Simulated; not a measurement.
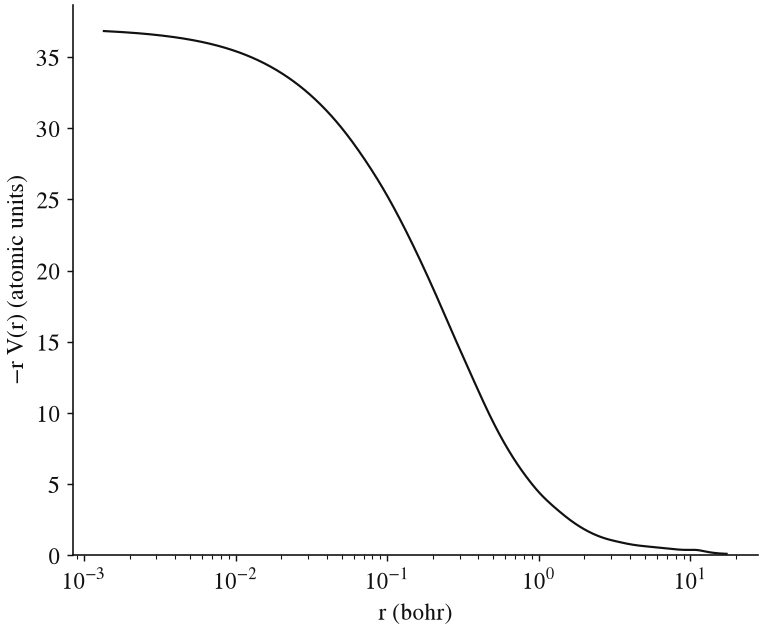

The plot shows the screened charge −r V(r) of the Kohn-Sham potential for an atom or ion. Method: scalar-relativistic Kohn-Sham, XLYP, spin-unpolarised, spherical densities, point nucleus; computed with the in-house radial solver.

> Estimate the nuclear charge and the net charge, and name the species.

The curve was computed for Rb (Z = 37) in [Kr] 5s1. Close to the nucleus it reaches 36.8, near the nuclear charge 37. It falls through 18.5, midway between the nuclear and the ionic charge, at r = 0.21 bohr, and stands at 0.11 at the end of the plot (r = 17 bohr); the net charge is 0. The exact potential would level off one unit above the net charge. The configuration can't be read off this curve.

Time and hardware: the run behind this needed 0.15 s (wall time) on one thread of Arm Neoverse N1. The host was shared with other jobs, which can slow a run.
